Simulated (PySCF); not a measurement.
# SO2F2 (sulfuryl fluoride): B3LYP/def2-TZVP

What is the vertical singlet–triplet gap of SO2F2 (sulfuryl fluoride) at B3LYP/def2-TZVP? Input form: a Python script.

The calculation is run with PySCF 2.14.0.

**What was measured.**

From NIST CCCBDB, for the gas: dipole moment 1.12 D.

How close the calculation comes is told below.

### Step 1. The molecule

SO2F2 has 5 atoms, charge 0, and is taken as a singlet. As SMILES, `O=S(=O)(F)F`. The coordinates come from a PBE0-D4/def2-TZVP relaxation.

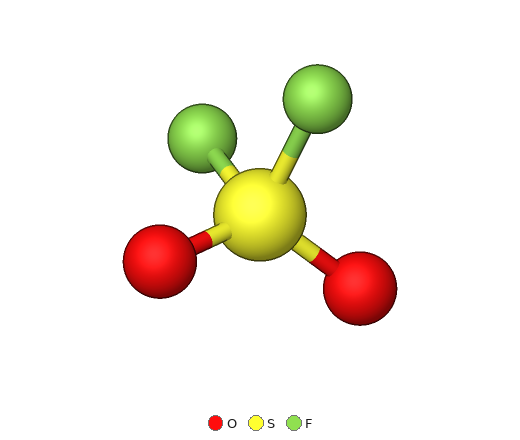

The structure, seen from a chosen angle (oxygen red, sulfur yellow, fluorine green).

### Step 2. The energy at B3LYP/def2-TZVP

run.py

```python
from pyscf import gto, dft

molecule = gto.Mole()
molecule.atom = '''
O     -0.733592    -0.285538     2.686624
S      0.133982    -0.183114     0.181225
O      2.134635    -1.629322    -0.791228
F     -2.155989    -0.505691    -1.582457
F      0.620964     2.603665    -0.493974
'''
molecule.verbose = 3
molecule.unit = 'bohr'
molecule.basis = 'def2-tzvp'
molecule.max_memory = 1860
molecule.build()

mf = dft.RKS(molecule)
mf.xc = 'b3lyp'
mf.conv_tol = 1e-10
mf.grids.level = 4
mf.kernel()
if not mf.converged:
    mf = mf.newton().run(mf.mo_coeff, mf.mo_occ)

e_tot = mf.e_tot
print('E(%s) = %.9f' % ('B3LYP', e_tot))
```

On the command line:

```bash
$ OMP_NUM_THREADS=1 python run.py
```

Output:

```text
converged SCF energy = -748.494596237448
E(B3LYP) = -748.494596237
```

Run time: 31 s. Hardware: 1 thread of Arm Neoverse V1, shared host; peak memory 1.2 GiB.

### Step 3. The triplet, same level

calc.py

```python
from pyscf import gto, dft

mol = gto.M(
    atom='''
O   -0.388200  -0.151100   1.421700
S    0.070900  -0.096900   0.095900
O    1.129600  -0.862200  -0.418700
F   -1.140900  -0.267600  -0.837400
F    0.328600   1.377800  -0.261400
''',
    max_memory=1860,
    verbose=3,
    spin=2,
    charge=0,
    basis='def2-tzvp',
)

ks = dft.UKS(mol, xc='b3lyp')
ks.grids.level = 4
ks.conv_tol = 1e-10
ks.kernel()
if not ks.converged:
    ks = ks.newton().run(ks.mo_coeff, ks.mo_occ)

e_final = ks.e_tot
print('E = %.10f Eh' % e_final)
```

On the command line:

```bash
$ OMP_NUM_THREADS=1 python calc.py
```

Output:

```text
WARN: HOMO -0.028172040952128 >= LUMO -0.439599539415752

WARN: HOMO -0.082054767584566 >= LUMO -0.247969584939888

WARN: HOMO -0.0703206763838509 >= LUMO -0.31054298444856

WARN: HOMO -0.0796476098434127 >= LUMO -0.304195266176748

WARN: HOMO -0.0803470537432958 >= LUMO -0.306894581041156

WARN: HOMO -0.0777595544124878 >= LUMO -0.302801112839823

WARN: HOMO -0.0784168887314607 >= LUMO -0.302447562540429

WARN: HOMO -0.0784381632454512 >= LUMO -0.302260836527729

WARN: HOMO -0.0783822777238612 >= LUMO -0.301884093105237

WARN: HOMO -0.0783704767787654 >= LUMO -0.301757839474696

WARN: HOMO -0.0783490894436625 >= LUMO -0.301748636449531

WARN: HOMO -0.0783563117634287 >= LUMO -0.301733892674982

WARN: HOMO -0.0783600889195171 >= LUMO -0.301734797458536

WARN: HOMO -0.0783575654543966 >= LUMO -0.301732580443954

WARN: HOMO -0.0783577789481384 >= LUMO -0.301731681412065

WARN: HOMO -0.0783586702745396 >= LUMO -0.301731288424008

converged SCF energy = -748.191184283703  <S^2> = 2.010617  2S+1 = 3.0070697
E = -748.1911842837 Eh
```

It took 71 s on 1 thread of Arm Neoverse V1, shared host; peak memory 1.2 GiB.

### Step 4. Outcome

Level: B3LYP/def2-TZVP.

```
                                        quantity          value
                           singlet: total energy  -748.49460 Eh
                          singlet: dipole moment         1.13 D
                            singlet: HOMO energy      -10.32 eV
                            singlet: LUMO energy       -0.02 eV
                          singlet: HOMO–LUMO gap       10.31 eV
                           triplet: total energy  -748.19118 Eh
                          triplet: dipole moment         0.16 D
     triplet: HOMO energy (highest over α and β)       -2.13 eV
                                   triplet: ⟨S²⟩          2.011
vertical energy of the triplet above the singlet       8.256 eV
```

**Reading.** At this shape the triplet lies 8.26 eV (190 kcal/mol) above the singlet. Mulliken charges (singlet) run from -0.35 on O1 to +1.03 on S2; they depend strongly on the basis. At B3LYP/def2-TZVP: Experiment gives 1.12 D for the dipole moment (NIST CCCBDB), so the computed value is 0.01 D (1.2 %) too high.
